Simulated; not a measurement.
## Single-point calculation of GaN (part 1 of 3)

GaN (slab, 32 atoms in the cell), computed with DFT PBE+D3(BJ), scalar-relativistic, plane waves, PAW, no spin polarisation.

The structure derives from an entry of the Crystallography Open Database. It belongs to a series of runs on one base structure; here: the slab at its places in the relaxed adsorbed structure. Figures and captions count atoms from 1; the log counts them from 0 in places.

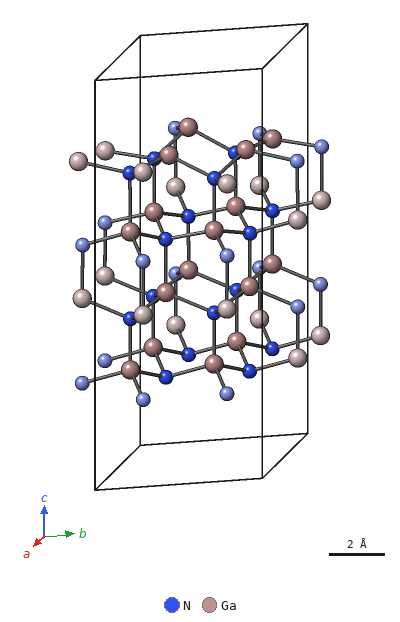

**Figure 1.** The structure (ball-and-stick view of the cell of the calculation, with the vacuum cut short, seen slightly off an axis; neighbours outside the cell are drawn fainter). An atom can appear more than once, as a periodic image.

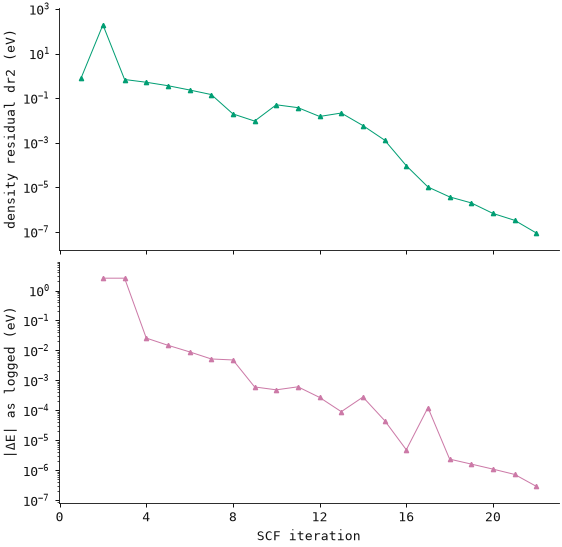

**Figure 2.** Convergence of the self-consistent field: density residual dr2 and size of the energy change against the SCF iteration. The residual falls unevenly and jumps up by a factor of two or more 2 times on the way down.

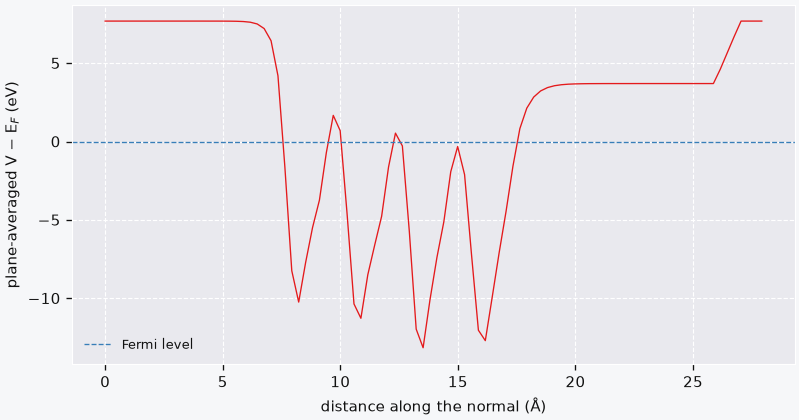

**Figure 3.** Plane average of the electrostatic potential energy of an electron across the cell, from the Fermi level. The vacuum level lies 3.70 eV above the Fermi level on the upper side and 7.68 eV on the lower.

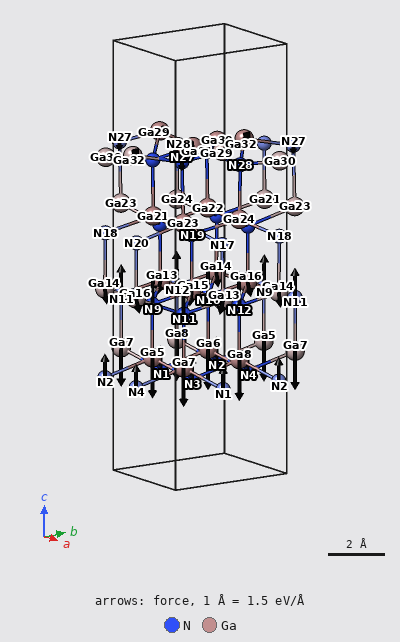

**Figure 4.** Forces on the atoms as black arrows (ball-and-stick view of the cell of the calculation, with the vacuum cut short, seen slightly off an axis; neighbours outside the cell are drawn fainter; atoms are numbered from 1 in the order of the input); the smallest are left out. The largest act on Ga8 (2.29 eV/Å); Ga5, Ga6 (2.25 eV/Å); Ga7 (2.16 eV/Å); N12 (1.92 eV/Å), among others. The geometry is not a stationary point of this energy.

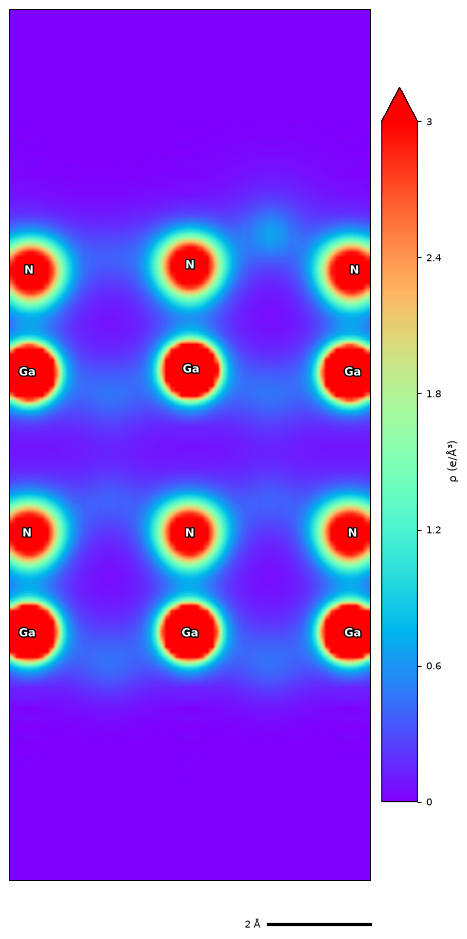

**Figure 5.** Valence electron density on the (11̄0) plane of the calculation cell, a cut from vacuum to vacuum. Ga–N (1.96 Å): the density is about 0.71 e/Å³ at the midpoint. Ga–N (2.00 Å): ρ at the midpoint is about 0.68 e/Å³. Ga–N (2.04 Å): ρ at the midpoint is about 0.58 e/Å³. The density dies away to nearly zero in the vacuum. In a PAW calculation such maps are meaningful between the atoms, not at the nuclei.

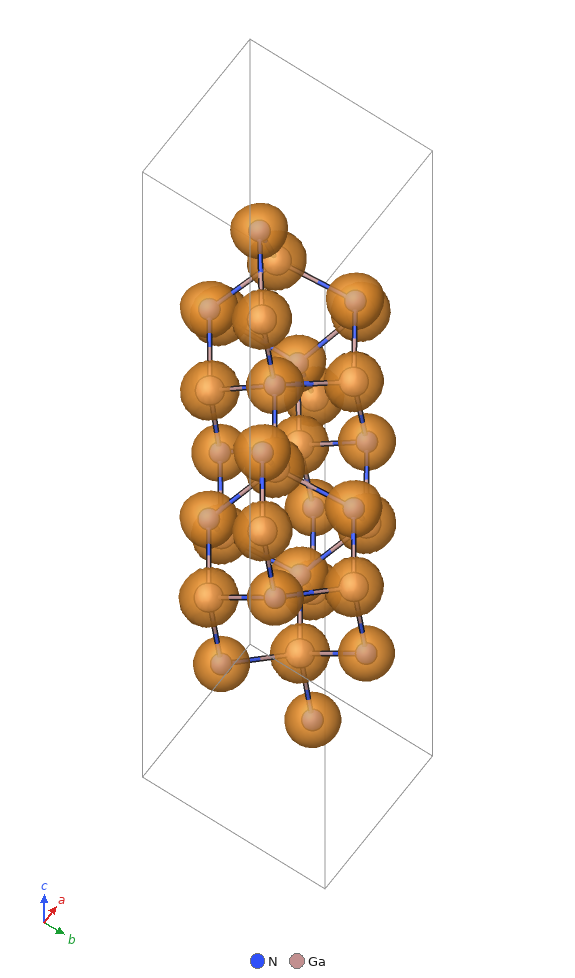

**Figure 6.** Isosurface of the valence electron density at 1.5 e/Å³ (orange), seen at an oblique angle. Sticks mark near contacts. At this value the density breaks into separate islands; it holds about 60 % of the electrons treated as valence (semicore included). It is pinched off along the Ga–N (1.87 Å), Ga–N (1.91 Å), Ga–N (1.95 Å) and Ga–N (2.00 Å) contacts. On the grid the lowest density along these lines, outside the cores, is 0.85 e/Å³ (Ga–N, 1.87 Å), 0.77 e/Å³ (Ga–N, 1.91 Å), 0.71 e/Å³ (Ga–N, 1.95 Å) and 0.65 e/Å³ (Ga–N, 2.00 Å).

These pictures come from the run below.

Input file
```yaml
crystal:
  lattice:
    - [6.3931260417, 0.0, 0.0]
    - [-3.1965630209, 5.5366095617, 0.0]
    - [0.0, 0.0, 28.217179291]
  atoms:
    - { symbol: "N", position: [0.1666666667, 0.3333333333, 0.2835152273] }
    - { symbol: "N", position: [0.1666666667, 0.8333333333, 0.2835152273] }
    - { symbol: "N", position: [0.6666666667, 0.3333333333, 0.2835152273] }
    - { symbol: "N", position: [0.6666666667, 0.8333333333, 0.2835152273] }
    - { symbol: Ga, position: [0.3333333333, 0.1666666667, 0.3062893936] }
    - { symbol: Ga, position: [0.3333333333, 0.6666666667, 0.3062893936] }
    - { symbol: Ga, position: [0.8333333333, 0.1666666667, 0.3062893936] }
    - { symbol: Ga, position: [0.8333333333, 0.6666666667, 0.3062893936] }
    - { symbol: "N", position: [0.3333333333, 0.1666666667, 0.3758095524] }
    - { symbol: "N", position: [0.3333333333, 0.6666666667, 0.3758095524] }
    - { symbol: "N", position: [0.8333333333, 0.1666666667, 0.3758095524] }
    - { symbol: "N", position: [0.8333333333, 0.6666666667, 0.3758095524] }
    - { symbol: Ga, position: [0.1666666667, 0.3333333333, 0.3985837187] }
    - { symbol: Ga, position: [0.1666666667, 0.8333333333, 0.3985837187] }
    - { symbol: Ga, position: [0.6666666667, 0.3333333333, 0.3985837187] }
    - { symbol: Ga, position: [0.6666666667, 0.8333333333, 0.3985837187] }
    - { symbol: "N", position: [0.1600542676, 0.3299512671, 0.4710749348] }
    - { symbol: "N", position: [0.1711581059, 0.8355296535, 0.4712428877] }
    - { symbol: "N", position: [0.6674350447, 0.331196803, 0.4710702516] }
    - { symbol: "N", position: [0.6674267052, 0.8360535673, 0.4710614477] }
    - { symbol: Ga, position: [0.3343831615, 0.1725016465, 0.4900249475] }
    - { symbol: Ga, position: [0.3343897419, 0.661719382, 0.4900378014] }
    - { symbol: Ga, position: [0.8307919458, 0.1652842399, 0.4937069713] }
    - { symbol: Ga, position: [0.8333322527, 0.6665834109, 0.4879187781] }
    - { symbol: "N", position: [0.3292333475, 0.1723797837, 0.562480043] }
    - { symbol: "N", position: [0.3292583484, 0.6565503136, 0.5624342617] }
    - { symbol: "N", position: [0.8185007559, 0.1590189741, 0.5729538673] }
    - { symbol: "N", position: [0.8415379673, 0.670580227, 0.5588815699] }
    - { symbol: Ga, position: [0.1589876332, 0.329347338, 0.5921899848] }
    - { symbol: Ga, position: [0.1749787076, 0.8373022431, 0.5691592647] }
    - { symbol: Ga, position: [0.6576177908, 0.3485901052, 0.5844205272] }
    - { symbol: Ga, position: [0.6575693812, 0.8085764816, 0.584476226] }
basis:
  ecutwfc: 420
kpoints:
  mp_grid: { grid: [3, 3, 1] }
hamiltonian:
  xc: pbe
  dispersion: d3bj
scf:
  occupations: { method: gaussian, width: 0.05 }
output:
  forces: true
  eigenvalues: true
  write_density: true
  volumetric_format: npy
efield:
  axis: 3
  dipole_correction: true
  ramp_width: 0.04
```

Command:
```bash
dft run input.yaml --threads 4 --pin off --max-ram 10240MiB --backend cpu --events-out ev --progress --plain --runs-dir out
```

What the program printed
```
Engine: dft, x86_64-unknown-linux-gnu
Pseudopotentials: kind: paw
Pseudopotential: N, paw, valence charge 5, recommended cutoff 420 eV (normal), N.paw
Pseudopotential: Ga, paw, valence charge 13, recommended cutoff 420 eV (normal), Ga.paw
Functional definition: PBE
  parameter kappa = 0.804
  parameter beta = 0.06672455060314922
  exchange = pbe_x(kappa = kappa, mu = beta*pi^2/3)
  correlation = pbe_c(beta = beta)
Crystal: 32 atoms, lattice volume = 998.782 Å³
Basis set: ecut = 420 eV, 19583 PW (Γ), exchange–correlation on 90×90×384 points (8 copies of the dense FFT grid, shifted against one another)
Bands: 176, of which v1, the nominal top of the filled ones, is band 144 counted from 1 (143 counted from 0)
Symmetry: 1 space group operations
Space group: P1 (ITA 1), of the structure as read, at distance tolerance 1.0e-4 Å
k-points: 5 of 9 (time reversal used)
Non-local potential: N, projectors of the file, l = 0: 2, l = 1: 2, l = 2: 1
Non-local potential: Ga, projectors of the file, l = 0: 2, l = 1: 2, l = 2: 3, l = 3: 1
PAW form: soft (Blöchl's): semilocal exchange-correlation on the pseudo side does not see the compensation charge
PAW one-centre angular grid: N, 110 points (default); XC on 64 Gauss nodes
PAW one-centre angular grid: Ga, 590 points (default); XC on 64 Gauss nodes
Initial density: superposition of atomic densities (neutral atoms: chi_scale 0, normalization atom), corrected by the library's trained network
Initial wavefunctions: pseudopotential atomic-orbital guess
Functional: x = pbe(κ = 0.804, μ = 0.2195149727645171), c = pbe(β = 0.06672455060314922)
```

The PBE+D3(BJ) single point behind this (32 atoms in its input) needed 52 s on 4 threads of Intel Xeon Platinum 8175M (Skylake/Cascade Lake), with a peak memory of 3.2 GiB. The host was shared with other jobs. The program was a development build.
